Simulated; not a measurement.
# Optical absorption of AlN by r²SCAN, LDA and PBE

AlN (space group F4̄3m, No. 216), with a = 4.368 Å. The same cell was run with r²SCAN, LDA and PBE on 10 × 10 × 10 k-points, from independent transitions between the bands. The plot shows ε₂.

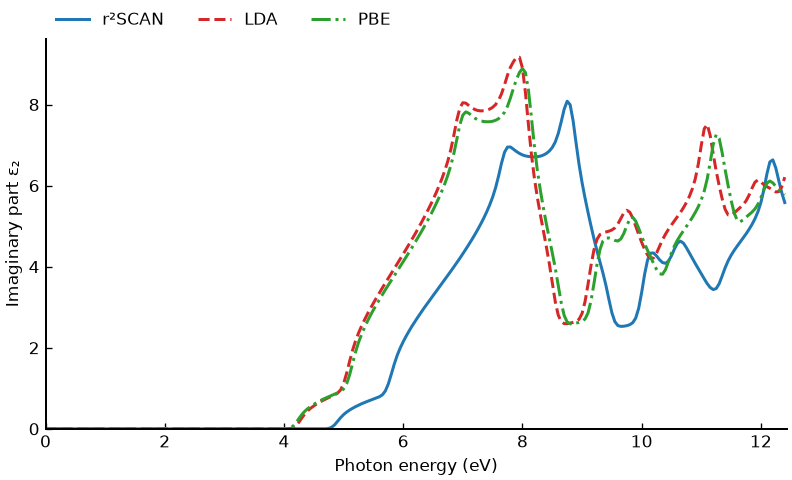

```
functional  smallest vertical gap (eV)    ε∞  one peak of ε₂ (eV)
    r²SCAN                        4.85  4.25                  8.8
       LDA                        4.23  4.79                  7.9
       PBE                        4.19  4.73                  8.0
```

r²SCAN opens the widest vertical gap, 4.85 eV, 0.66 eV more than PBE, and has the lowest ε∞. Small bumps can be left over from the k-mesh. Excitons are missing, so measured absorption is stronger near its onset. Local fields are left out. With r²SCAN the smallest gap of all, 4.13 eV on the mesh, is indirect; the weak absorption that sets in there needs phonons and is missing here. All of these functionals as a rule give too small a gap.

This is not the usual form of AlN, which has the space group P6₃mc.

Unless a measurement is named, the values are calculated.

Measured cost of the runs behind these results (SCF and optical response, AlN, 2 atoms, k-mesh 9×9×9, dense mesh 10×10×10), all on 4 threads of Intel Xeon 6975P-C (Granite Rapids), shared host:

| level | cutoff | wall time |
| --- | --- | --- |
| PBE | 420 eV | 1.4 s |
| LDA | 420 eV | 1.5 s |
| r2SCAN | 500 eV | 2.1 s |
